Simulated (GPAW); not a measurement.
# Surface bands of Pb(111)

A film of Pb (space group Fm3̄m) with (111) faces, 6 atomic planes thick (a = 3.500 Å in the plane). The left map weighs each state by its share in the outer layers of one face and the vacuum above them, the right one by its share in a slice in the middle. Taken from a PBEsol calculation by GPAW (a plane-wave cutoff of 420 eV and 12 × 12 × 1 k-points). Zero is the Fermi level.

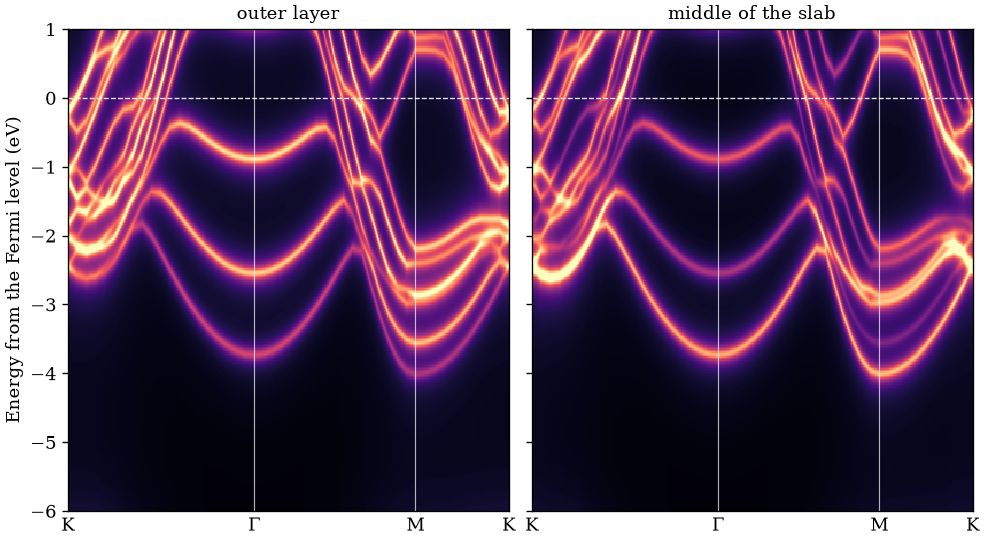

Some levels at the labelled points lean to the surface, such as the one at −1.84 eV at K with 54 % in the outer regions and 7 % in the middle one.

```
point  energy (eV)  weight in the two outer regions (%)  weight in the middle region (%)
    K        −1.84                                   54                                7
    Γ        −2.55                                   45                                8
```

In a film of 6 planes a surface state's tails reach the middle, and a standing wave with a node there has little weight in it, so the two are hard to tell apart. For comparison, half of all levels shown have more than 35 % of their weight in the outer regions and more than 15 % in the middle one.

For this picture levels are drawn 140 meV wide (full width at half height), and joined by number between the computed points, so a crossing can look like a narrow gap; bright means much weight. Each panel has its own colour scale. Spin–orbit coupling is left out. It splits the 6p states of Pb by over 1 eV, so the real states there look different.

Cost of the run (GPAW, SCF and bands, PBEsol, Pb, 6 atoms, k-mesh 12×12×1, cutoff 420 eV): 6.6 min of wall time on 4 MPI ranks of Arm Neoverse V1, shared host.
